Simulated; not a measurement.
# C (011): a search for reconstruction, part 2 of 3

This session takes C and sets out to test whether the (011) surface reconstructs in a wider cell.

DFT PBEsol, scalar-relativistic, plane waves, PAW.

## 4. Upper atoms moved at random, then relaxed

Random moves of the top atoms let the surface leave its symmetric shape.

The input, input.yaml:

```yaml
crystal:
  lattice:
    - [4.9177048336, 0.0, 0.0]
    - [0.0, 4.2614789183, 0.0]
    - [0.0, 0.0, 22.9926192905]
  atoms:
    - { symbol: C, position: [0.75, 0.3329292688, 0.3261916316] }
    - { symbol: C, position: [0.25, 0.3329292688, 0.3261916316] }
    - { symbol: C, position: [0.5, 0.4161283432, 0.352922617] }
    - { symbol: C, position: [0.0, 0.4161283432, 0.352922617] }
    - { symbol: C, position: [0.0, 0.5826151395, 0.4064130694] }
    - { symbol: C, position: [0.5, 0.5826151395, 0.4064130694] }
    - { symbol: C, position: [0.75, 0.6658142139, 0.4331440549] }
    - { symbol: C, position: [0.25, 0.6658142139, 0.4331440549] }
    - { symbol: C, position: [0.2466663766, 0.8272508838, 0.4902081108] }
    - { symbol: C, position: [0.7605699949, 0.8353708891, 0.4861833837] }
    - { symbol: C, position: [-0.0103077495, 0.920102091, 0.5117453352] }
    - { symbol: C, position: [0.5016893972, 0.9138629071, 0.5119515397] }
    - { symbol: C, position: [0.5097954357, 0.0755036894, 0.5657088163] }
    - { symbol: C, position: [-0.0068182181, 0.0851204053, 0.5684253164] }
    - { symbol: C, position: [0.2541340616, 0.2840106218, 0.5812410797] }
    - { symbol: C, position: [0.7933965602, 0.149119922, 0.5868675565] }
    - { symbol: C, position: [0.8089890009, 0.3532046849, 0.6395539553] }
    - { symbol: C, position: [0.1945735927, 0.3314374415, 0.652632142] }
    - { symbol: C, position: [0.5136803145, 0.5064636118, 0.6833661495] }
    - { symbol: C, position: [-0.02892767, 0.530328041, 0.673896762] }
basis:
  ecutwfc: 420
kpoints:
  mp_grid: { grid: [6, 6, 1] }
hamiltonian:
  xc: pbesol
scf:
  occupations: { method: gaussian, width: 0.05 }
output:
  forces: true
  eigenvalues: true
  write_density: true
  write_potential: true
  elf: true
  volumetric_format: npy
relax:
  adjacent_minimum: "off"
  f_tol: 0.02
  max_steps: 90
  constraints: [{ sites: [0, 1, 2, 3, 4, 5, 6, 7] }]
efield:
  axis: 3
  dipole_correction: true
  ramp_width: 0.04
```

On the command line:

```
$ dft run input.yaml --threads 2 --pin off --max-ram 5120MiB --backend cpu --events-out ev --progress --plain --runs-dir out
```

What it wrote:

```text
Warning: RAYON_NUM_THREADS=2 ignored (pool sized by the plan → 2); use --threads N
Engine: dft, x86_64-unknown-linux-gnu
Pseudopotentials: kind: paw
Pseudopotential: C, paw, valence charge 4, recommended cutoff 420 eV (normal), C.paw
Functional definition: PBEsol
  exchange = pbesol_x
  correlation = pbesol_c
Crystal: 20 atoms, lattice volume = 481.849 Å³
Basis set: ecut = 420 eV, 9371 PW (Γ), exchange–correlation on 72×60×320 points (8 copies of the dense FFT grid, shifted against one another)
Bands: 60, of which v1, the nominal top of the filled ones, is band 40 counted from 1 (39 counted from 0)
Symmetry: 1 space group operations
Space group: P1 (ITA 1), of the structure as read, at distance tolerance 7.8e-5 Å
k-points: 20 of 36 (time reversal used)
Non-local potential: C, projectors of the file, l = 0: 2, l = 1: 2, l = 2: 1
PAW form: soft (Blöchl's): semilocal exchange-correlation on the pseudo side does not see the compensation charge
PAW frozen core: C, regenerated for the run's functional, and the local potential with it (the file was generated under x = pbe(κ = 0.804, μ = 0.2195149727645171), c = pbe(β = 0.06672455060314922))
PAW one-centre angular grid: C, 110 points (default); XC on 64 Gauss nodes
Initial density: superposition of atomic densities (neutral atoms: chi_scale 0, normalization atom), corrected by the library's trained network
Initial wavefunctions: pseudopotential atomic-orbital guess
Functional: x = pbesol(κ = 0.804, μ = 0.12345679012345678), c = pbesol(β = 0.046)
SCF iter   1: F=—  HF=-4908.477209 eV  |F-HF|=—  |Δ(HF+E_count)|=         —  Δρ=2.25e-2  dr2=1.38e1  ethr=1.77e-3  p=-0.002 e·Å  D=-7.21e-4 V/Å  ΔV_dip=0.02 eV  dr2_dipole=7.29e0  V_vac-E_F(+/−)=7.16/7.15 eV  ⟨swp⟩=10.5  Hψ=7518  notcnv=0  defer=199
efield: sawtooth ramp at fractional position 0.9848 (placed from the atoms, in the widest stretch of the axis that holds none; the zero of the levels goes with the place), width 0.0400; the density the first Hamiltonian is built on has a dipole p = -0.002 e·Å; the dipole correction subtracts the counter field D = -7.21e-4 V/Å, which shifts the + side's vacuum level by +0.02 eV against the − side's; the planar-averaged density in the ramp window peaks in size at 6.1e-5 e/Å³
preconditioner: auto → LDOS  [metal: Δε(μ)=0.007 eV  Ē_g=13.100 eV  σ=0.050 eV  W_gap=0.07  n_scr=70 (ndim 8)  ℏωp=15.1 eV  f_vac=0.531  D(μ)=11.44/eV (n_scr^D=78)  β→1.0]
SCF iter   2: F=—  HF=-4908.004276 eV  |F-HF|=—  |Δ(HF+E_count)|=   4.73e-1  Δρ=1.10e-2  dr2=1.56e0  ethr=1.77e-3  p=0.016 e·Å  D=5.85e-3 V/Å  ΔV_dip=-0.13 eV  dr2_dipole=4.17e-1  V_vac-E_F(+/−)=6.69/6.82 eV  ⟨swp⟩=2.9  Hψ=2219  notcnv=0  defer=252
SCF iter   3: F=—  HF=-4907.922115 eV  |F-HF|=—  |Δ(HF+E_count)|=   8.22e-2  Δρ=5.87e-3  dr2=4.38e-1  ethr=1.77e-3  p=0.012 e·Å  D=4.52e-3 V/Å  ΔV_dip=-0.10 eV  dr2_dipole=1.56e-1  V_vac-E_F(+/−)=6.54/6.65 eV  ⟨swp⟩=3.0  Hψ=1802  notcnv=0  defer=252
SCF iter   4: F=—  HF=-4907.925540 eV  |F-HF|=—  |Δ(HF+E_count)|=   3.42e-3  Δρ=5.45e-3  dr2=5.79e-1  ethr=5.48e-4  p=-0.002 e·Å  D=-7.06e-4 V/Å  ΔV_dip=0.02 eV  dr2_dipole=2.32e-1  V_vac-E_F(+/−)=6.57/6.56 eV  ⟨swp⟩=1.6  Hψ=976  notcnv=0  defer=252
SCF iter   5: F=—  HF=-4907.927806 eV  |F-HF|=—  |Δ(HF+E_count)|=   2.27e-3  Δρ=3.67e-3  dr2=4.63e-1  ethr=5.48e-4  p=-0.008 e·Å  D=-2.92e-3 V/Å  ΔV_dip=0.07 eV  dr2_dipole=2.27e-1  V_vac-E_F(+/−)=6.50/6.43 eV  ⟨swp⟩=1.4  Hψ=1309  notcnv=0  defer=243
SCF iter   6: F=—  HF=-4907.918301 eV  |F-HF|=—  |Δ(HF+E_count)|=   9.51e-3  Δρ=2.40e-3  dr2=2.24e-1  ethr=5.48e-4  p=-0.015 e·Å  D=-5.74e-3 V/Å  ΔV_dip=0.13 eV  dr2_dipole=1.12e-1  V_vac-E_F(+/−)=6.49/6.36 eV  ⟨swp⟩=1.0  Hψ=1041  notcnv=0  defer=243
SCF iter   7: F=—  HF=-4907.914874 eV  |F-HF|=—  |Δ(HF+E_count)|=   3.43e-3  Δρ=9.78e-4  dr2=8.25e-3  ethr=2.80e-4  p=-0.024 e·Å  D=-9.13e-3 V/Å  ΔV_dip=0.21 eV  dr2_dipole=1.09e-3  V_vac-E_F(+/−)=6.50/6.29 eV  ⟨swp⟩=1.0  Hψ=957  notcnv=0  defer=243
SCF iter   8: F=—  HF=-4907.914212 eV  |F-HF|=—  |Δ(HF+E_count)|=   6.61e-4  Δρ=4.41e-4  dr2=3.07e-3  ethr=1.03e-5  p=-0.025 e·Å  D=-9.54e-3 V/Å  ΔV_dip=0.22 eV  dr2_dipole=4.39e-4  V_vac-E_F(+/−)=6.50/6.28 eV  ⟨swp⟩=2.9  Hψ=1639  notcnv=0  defer=243
SCF iter   9: F=—  HF=-4907.914187 eV  |F-HF|=—  |Δ(HF+E_count)|=   2.54e-5  Δρ=3.81e-4  dr2=5.87e-3  ethr=3.84e-6  p=-0.024 e·Å  D=-8.92e-3 V/Å  ΔV_dip=0.21 eV  dr2_dipole=3.51e-3  V_vac-E_F(+/−)=6.51/6.30 eV  ⟨swp⟩=1.4  Hψ=1108  notcnv=0  defer=243  recentre
SCF iter  10: F=—  HF=-4907.914158 eV  |F-HF|=—  |Δ(HF+E_count)|=   2.92e-5  Δρ=2.25e-4  dr2=1.14e-3  ethr=3.84e-6  p=-0.023 e·Å  D=-8.48e-3 V/Å  ΔV_dip=0.20 eV  dr2_dipole=2.71e-4  V_vac-E_F(+/−)=6.50/6.31 eV  ⟨swp⟩=1.0  Hψ=983  notcnv=0  defer=243
SCF iter  11: F=—  HF=-4907.914158 eV  |F-HF|=—  |Δ(HF+E_count)|=   1.16e-7  Δρ=6.83e-5  dr2=1.20e-4  ethr=1.42e-6  p=-0.021 e·Å  D=-7.70e-3 V/Å  ΔV_dip=0.18 eV  dr2_dipole=3.33e-5  V_vac-E_F(+/−)=6.51/6.33 eV  ⟨swp⟩=2.0  Hψ=998  notcnv=0  defer=243
iter 12 did not close the SCF: its close was put off until two iterations running show no level that it waits for move by more than its bar (scf_convergence_deferred on its scf_iter line)
SCF iter  12: F=-4907.914170 eV  HF=-4907.914169 eV  |F-HF|=1.13e-6  |Δ(HF+E_count)|=   1.14e-5  Δρ=2.87e-5  dr2=5.76e-6  ethr=1.25e-8  p=-0.020 e·Å  D=-7.37e-3 V/Å  ΔV_dip=0.17 eV  dr2_dipole=2.09e-7  V_vac-E_F(+/−)=6.51/6.34 eV  ⟨swp⟩=29.0  Hψ=13699  notcnv=0
iter 13 did not close the SCF: its close was put off until two iterations running show no level that it waits for move by more than its bar (scf_convergence_deferred on its scf_iter line)
SCF iter  13: F=-4907.914172 eV  HF=-4907.914172 eV  |F-HF|=3.99e-7  |Δ(HF+E_count)|=   2.83e-6  Δρ=1.55e-5  dr2=1.90e-6  ethr=7.20e-9  p=-0.019 e·Å  D=-7.26e-3 V/Å  ΔV_dip=0.17 eV  dr2_dipole=1.31e-7  V_vac-E_F(+/−)=6.51/6.34 eV  ⟨swp⟩=15.0  Hψ=9620  notcnv=0
SCF iter  14: F=-4907.914173 eV  HF=-4907.914173 eV  |F-HF|=2.18e-7  |Δ(HF+E_count)|=   1.29e-6  Δρ=7.61e-6  dr2=6.11e-7  ethr=2.37e-9  p=-0.019 e·Å  D=-7.17e-3 V/Å  ΔV_dip=0.16 eV  dr2_dipole=1.62e-7  V_vac-E_F(+/−)=6.51/6.34 eV  ⟨swp⟩=14.9  Hψ=9182  notcnv=0
SCF 1 converged in 14 iterations: F = -4907.914173 eV  dr2 = 6.11e-7
relax step   1: F+E_penalty+E_count = -4907.91417317 eV  Δ(F+E_penalty+E_count) = +0.000e0 eV  max|allowed force component| = 2.587e1 eV/Å  Δτ_max = 0.0000 Å  (14 SCF iters, dr2 threshold 1.00e-5 eV, accepted)
[... from here on, the SCF cycles and remarks between the steps are left out ...]
relax step   2: F+E_penalty+E_count = -4914.52761730 eV  Δ(F+E_penalty+E_count) = -6.613e0 eV  max|allowed force component| = 7.670e0 eV/Å  Δτ_max = 0.1948 Å  (11 SCF iters, dr2 threshold 1.00e-4 eV, accepted)
relax step   3: F+E_penalty+E_count = -4918.63331415 eV  Δ(F+E_penalty+E_count) = -4.106e0 eV  max|allowed force component| = 3.267e0 eV/Å  Δτ_max = 0.1998 Å  (10 SCF iters, dr2 threshold 1.00e-4 eV, accepted)
relax step   4: F+E_penalty+E_count = -4919.84078610 eV  Δ(F+E_penalty+E_count) = -1.207e0 eV  max|allowed force component| = 1.333e0 eV/Å  Δτ_max = 0.2000 Å  (10 SCF iters, dr2 threshold 1.00e-4 eV, accepted)
relax step   5: F+E_penalty+E_count = -4919.98208157 eV  Δ(F+E_penalty+E_count) = -1.413e-1 eV  max|allowed force component| = 4.731e-1 eV/Å  Δτ_max = 0.0793 Å  (12 SCF iters, dr2 threshold 1.00e-4 eV, accepted)
relax step   6: F+E_penalty+E_count = -4919.98895090 eV  Δ(F+E_penalty+E_count) = -6.869e-3 eV  max|allowed force component| = 4.658e-1 eV/Å  Δτ_max = 0.0472 Å  (9 SCF iters, dr2 threshold 2.82e-5 eV, accepted)
relax step   7: F+E_penalty+E_count = -4919.95287099 eV  Δ(F+E_penalty+E_count) = +3.608e-2 eV  max|allowed force component| = 3.777e-1 eV/Å  Δτ_max = 0.0820 Å  (8 SCF iters, dr2 threshold 2.73e-5 eV, rejected (line search))
relax step   8: F+E_penalty+E_count = -4919.99411132 eV  Δ(F+E_penalty+E_count) = -5.160e-3 eV  max|allowed force component| = 4.552e-1 eV/Å  Δτ_max = 0.0407 Å  (15 SCF iters, accepted)
relax step   9: F+E_penalty+E_count = -4920.00641602 eV  Δ(F+E_penalty+E_count) = -1.230e-2 eV  max|allowed force component| = 1.041e-1 eV/Å  Δτ_max = 0.0205 Å  (6 SCF iters, dr2 threshold 1.00e-4 eV, accepted)
relax step  10: F+E_penalty+E_count = -4920.00698053 eV  Δ(F+E_penalty+E_count) = -5.645e-4 eV  max|allowed force component| = 2.450e-2 eV/Å  Δτ_max = 0.0072 Å  (9 SCF iters, dr2 threshold 6.78e-7 eV, accepted)
relax step  11: F+E_penalty+E_count = -4920.00714621 eV  Δ(F+E_penalty+E_count) = -1.657e-4 eV  max|allowed force component| = 2.309e-2 eV/Å  Δτ_max = 0.0081 Å  (8 SCF iters, accepted)
relax step  12: F+E_penalty+E_count = -4920.00726533 eV  Δ(F+E_penalty+E_count) = -1.191e-4 eV  max|allowed force component| = 1.670e-2 eV/Å  Δτ_max = 0.0144 Å  (8 SCF iters, accepted)
WARN: The output density's exchange-correlation potential varies sharply where the density is thin. Do not read a vacuum level from v_tot or v_xc, or from such a field of the output density. On a cell that repeats whose density bears no net charge and no dipole along the vacuum's axis use v_es (v_loc + v_h of the components); under efield.dipole_correction with no amplitude use v_es + v_field, which holds any external_charges[].barrier, or the levels of the report's work_function block, which leave it out; under a non-zero efield.amplitude the vacuum is tilted and has no level; on a cell that repeats and bears such a dipole with no correction it is tilted too, and efield.dipole_correction with no amplitude gives each side of its ramp a level where efield: is served; in a cell that repeats whose density bears a net charge (total_charge, or a fill off its count) it is curved and has none; of a slab under crystal.periodic whose density bears no net charge use v_es, which has a level on each side, short of where the two are joined; of another it falls or rises all the way out and has none; of a slab beside external_charges read slab_vacuum_level instead, which it has where they leave it neutral. The grid or the basis barely resolves most such structure, and the values can differ between equally converged runs; as a rule a tighter scf.convergence.dr2_threshold does not remove it. Where the density itself ripples (under the LDA too) a higher basis.ecutwfc lessens it. The files hold the spikes' plane waves up to the density's cutoff. Files: v_tot_of_output_density and the like, and their columns of v_z.tsv (output.write_potential); v_xc_of_output_density and the like, and their columns of v_comp_z.tsv (output.write_potential_components). Measured: with its Gaussian average of σ = 0.25 Å subtracted twice, the exchange-correlation potential is over 0.1 eV at 231 of the grid points where the equally averaged density (valence and model cores) is under 1e-3 e/Å³, and 0.217 eV at the most among them, at an averaged density of 9.8e-4 e/Å³. The input density's (outcome.potential() and, of a run that writes arrays, v_tot and v_xc) is over 0.1 eV, so measured, at 580 points of its own thin density, 0.218 eV at the most. See output.write_potential in the manual, Limitations
SCF converged after 8 iterations
Free energy (F): -4920.007265 eV
Harris-Foulkes:  -4920.007265 eV  (|F-HF|=1.30e-7)
Internal energy: -4919.987308 eV  (E = F + TS)
E sigma→0 (E₀):  -4919.997287 eV
Entropy (-TS):   -0.019957 eV (-0.998 meV/atom)
Fermi energy:    -1.389918 eV
Dipole field:    D = 0.023320 V/Å  (p = 0.062098 e·Å, saw-weighted, corrected)
Work function:   Φ+ = 5.8482 eV   Φ− = 6.3844 eV
Levels:          The Fermi level and band energies are counted from a zero that moves with the ramp; work functions are not
--- Per-component energies (eV) ---
  E_band       = -792.593035
  E_kinetic    = 1792.628434
  E_local      = -42311.839314  (includes V_loc(G=0)·N_el)
  E_nonlocal   = 551.372593
  E_hartree    = 20240.305968
  E_xc         = -942.565971
  E_vxc        = -1170.420803  (∫ρ·V_xc dr)
  E_paw        = -1906.683859  (= ΣΔE_a)
  E_vpaw       = -135.195167  (= ΣTr[D̂ρ^β])
  E_aug_tail   = 0.000155  (compensation charges beyond the density's cutoff)
  E_efield     = 0.000724  (sawtooth field / dipole correction)
  E_vefield    = 0.267506  (∫n·V_field dr)
  E_ewald      = 17656.371951
  E_core_change = 0.422010  (= ΣΔE_core)
  E_smearing   = -0.019957  (= −TS)
  E_closure    = 0.000000  (closes the sum)
  Σ components = -4920.007265   (vs F -4920.007265, Δ=0.00e0)
--- Forces (eV/Å), atoms counted from 1 ---
  atom   1  C     -0.00004330     1.00687598     1.84451936
  atom   2  C      0.00005133     1.00708420     1.84492856
  atom   3  C     -0.00012145    -1.49709349    -2.67701014
  atom   4  C      0.00011912    -1.49712863    -2.67710278
  atom   5  C      0.00073317     0.56538633     1.03384072
  atom   6  C     -0.00071419     0.56610196     1.03501075
  atom   7  C      0.00175944    -0.07721334    -0.20843323
  atom   8  C     -0.00157728    -0.07394900    -0.20322672
  atom   9  C      0.00244898     0.00070539     0.00079190
  atom  10  C     -0.00395988     0.00772465     0.01140375
  atom  11  C      0.00630060    -0.01008921    -0.01670168
  atom  12  C     -0.00312546    -0.00007240    -0.00113507
  atom  13  C      0.00242239    -0.00279596    -0.00057262
  atom  14  C     -0.00863005     0.00433852     0.00877188
  atom  15  C      0.00161462     0.00685157     0.01181136
  atom  16  C      0.00376059    -0.01052559    -0.01287572
  atom  17  C     -0.00364362     0.00221099     0.00507134
  atom  18  C      0.00091785    -0.00434567    -0.00741563
  atom  19  C     -0.00413664     0.00419661     0.00462131
  atom  20  C      0.00582336     0.00185087     0.00382950
  max |Σ_I F_I| component: 1.27e-4 eV/Å
--- Band table (eV; the first three rows and the last of 20) ---
  k-point 0: bands = ["-20.6899", "-19.9655", "-18.8585", "-17.3989", "-16.3940", "-16.3853", "-15.8328", "-15.8280", "-15.7434", "-14.6503", "-14.3552", "-13.3033", "-13.2647", "-12.9777", "-12.0586", "-12.0545", "-10.6123", "-9.3256", "-9.2786", "-8.1732", "-8.1288", "-8.1221", "-8.0788", "-7.6944", "-7.6625", "-7.0978", "-6.8213", "-6.2881", "-5.6651", "-5.6370", "-5.3418", "-4.4909", "-4.4738", "-3.6612", "-3.5790", "-3.5010", "-3.3700", "-1.9269", "-1.7150", "-1.4222", "-1.2592", "-0.9033", "-0.3783", "0.4130", "0.5768", "0.9363", "1.0186", "1.2615", "2.8440", "3.3107", "4.0339", "4.3802", "4.9043", "5.2227", "5.5329", "6.1212", "6.5106", "6.5528", "6.7672", "6.9314"]
[... 3 lines left out ...]
--- Relaxed structure (12 steps of the walk, 11 accepted, 0 SCFs on fresh bases) ---
  F+E_penalty+E_count = -4920.00726533 eV   max|allowed force component| = 1.670e-2 eV/Å
  atoms:
    - { symbol: C, position: [0.75, 0.3329292688, 0.3261916316] }
    - { symbol: C, position: [0.25, 0.3329292688, 0.3261916316] }
    - { symbol: C, position: [0.5, 0.4161283432, 0.352922617] }
    - { symbol: C, position: [0.0, 0.4161283432, 0.352922617] }
    - { symbol: C, position: [0.0, 0.5826151395, 0.40641306939999994] }
    - { symbol: C, position: [0.5, 0.5826151395, 0.40641306939999994] }
    - { symbol: C, position: [0.75, 0.6658142139, 0.43314405489999996] }
    - { symbol: C, position: [0.25, 0.6658142139, 0.43314405489999996] }
    - { symbol: C, position: [0.24998420100244878, 0.8371404975485877, 0.4864789825712728] }
    - { symbol: C, position: [0.7500163079849228, 0.8371055214144851, 0.4864704268818924] }
    - { symbol: C, position: [-1.7708780456405077e-5, 0.9231707946762151, 0.5126746495927392] }
    - { symbol: C, position: [0.5000113068947856, 0.9231297782553801, 0.5126617146833454] }
    - { symbol: C, position: [0.5000037375547792, 0.10057618147708039, 0.5654870885757413] }
    - { symbol: C, position: [2.6445183815792755e-5, 0.10055496776175948, 0.565486729437586] }
    - { symbol: C, position: [0.25000554665985214, 0.18815185571293339, 0.59100616678756] }
    - { symbol: C, position: [0.7500027501164325, 0.18819534716651543, 0.5910038690923226] }
    - { symbol: C, position: [0.750038416002087, 0.37549346666600136, 0.6445983022256266] }
    - { symbol: C, position: [0.24999836240403647, 0.3755969844463015, 0.6446491746994307] }
    - { symbol: C, position: [0.5000778128979342, 0.4566751767794986, 0.6668268179705779] }
    - { symbol: C, position: [-5.0303604311419396e-5, 0.45679648050998173, 0.666839583725912] }
```

It took 14 min on 2 threads of AMD EPYC 7R43 (Zen 3), shared host; peak memory 1 GiB.

Relaxation path:

```csv
step,energy from step 1 (eV/cell),largest force component (eV/Å)
1,0.0000,25.8693
2,-6.6134,7.6696
3,-10.7191,3.2675
4,-11.9266,1.3335
5,-12.0679,0.4731
6,-12.0748,0.4658
7,-12.0387,0.3777
8,-12.0799,0.4552
9,-12.0922,0.1041
10,-12.0928,0.0245
11,-12.0930,0.0231
12,-12.0931,0.0167
```

Step 1 is the start. Step 7 was tried and not accepted.

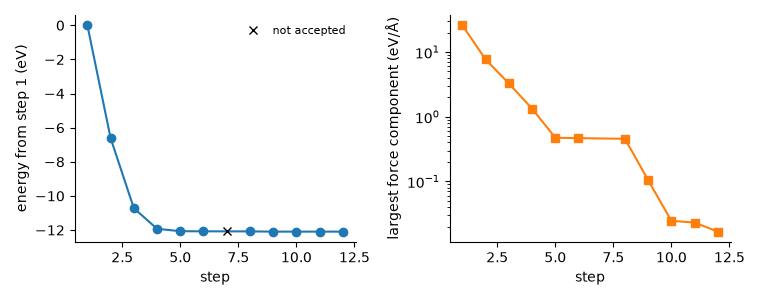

Energy and largest force along the relaxation.

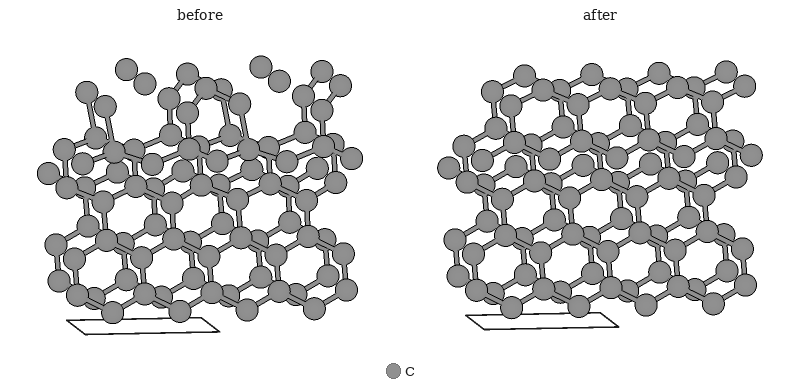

The structure before (left) and after (right) the relaxation, drawn at the same scale.

Read from this run: work function 5.85 eV (top face), 6.38 eV (bottom face); dipole along +c 0.062 e·Å per cell.

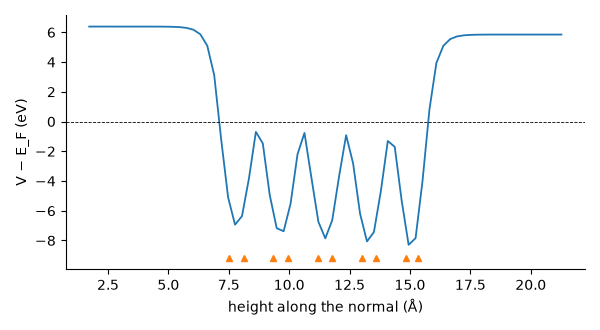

Plane-averaged electrostatic potential energy of an electron across the slab, counted from the Fermi level; triangles mark the atomic planes. The flat parts are the vacuum levels.

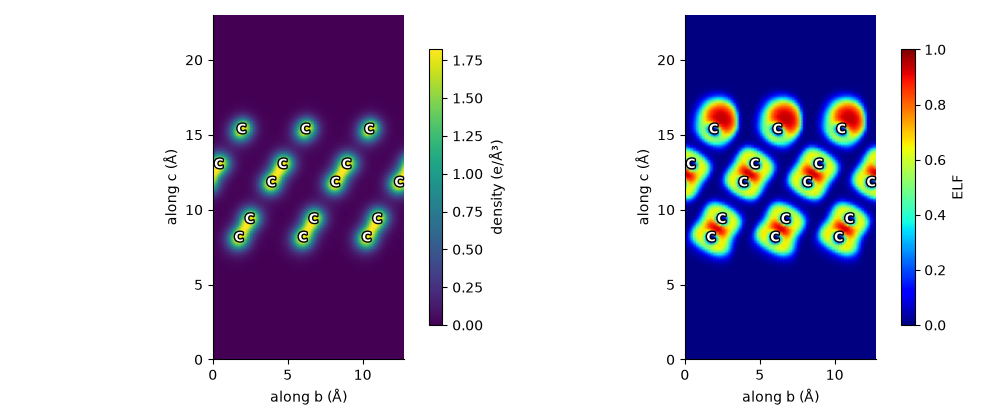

Density (left) and ELF (right) in a lattice plane of the grid's cell (edges 4.26 and 22.99 Å, at 0.000 of the third edge), which holds C. Only atoms in the plane are labelled; the density scale stops at 1.82 e/Å³. Both are smooth fields of the valence electrons: close to the nuclei they are not physical.

The highest ELF values outside the cores: 0.95 beside C, off the lines to its neighbours, 0.8 Å from C; 0.94 on the C–C line, 0.7 Å from C.

[end of part 2 of 3]
